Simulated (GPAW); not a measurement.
# X-ray absorption near the Rh L₃ edge of TiRh with and without a core hole

TiRh, tetragonal, space group P4/mmm (No. 123); a = 2.988 Å and c = 3.350 Å. Nearest to the absorbing atom are eight Ti at 2.70 Å and six Rh at 2.99 to 3.35 Å. GPAW gave the spectrum, with LDA and dipole transitions into the empty bands. The lines are broadened by a Gaussian of 2.13 eV full width that widens to 3.5 eV at 25 eV.

Both curves are for the same site and scaled to the same mean over the first 20 eV, so a change of the whole doesn't show. Each counts energy from its own Fermi level.

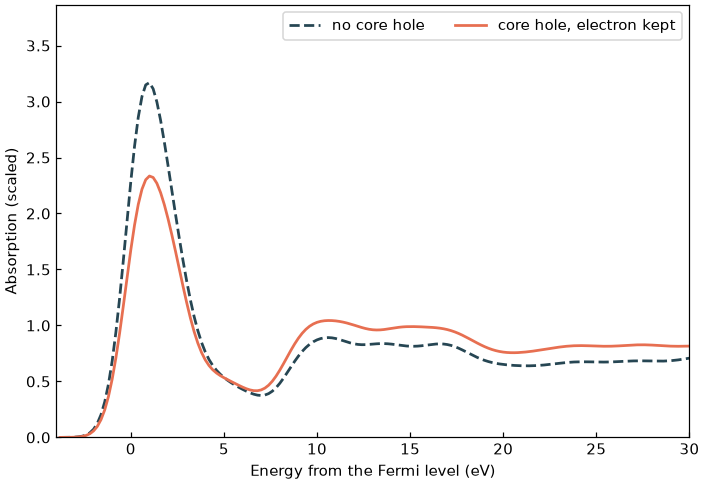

With the hole, the first 6 eV of the scaled curve hold 20 % less weight than without it. Point by point the curves differ by up to 27 % of the greatest height. In a metal the hole can pull levels below the Fermi level, where they fill and no longer absorb. A strong maximum stays near 1.0 eV and shrinks to 74 % of its height. Only the L₃ part is shown: the L₂ edge isn't added. The cell is small for a core hole: its images are 6.7 Å away.

Unless a measurement is named, the values are calculated.

Wall times of the underlying runs (GPAW, LDA, TiRh, cutoff 430 eV), all on 4 MPI ranks of Intel Xeon Platinum 8375C at 2.90GHz (Ice Lake), shared host:

| run | atoms | k-mesh | spectrum's k-mesh | empty bands | core hole | wall time |
| --- | --- | --- | --- | --- | --- | --- |
| SCF | 2 | 8×8×7 | – | – | – | 7.6 s |
| core-level spectrum | 2 | 11×11×10 | 7×7×6 | 31 | – | 16 s |
| core-level spectrum | 16 | 4×4×4 | 4×4×4 | 225 | XCH | 4.1 min |
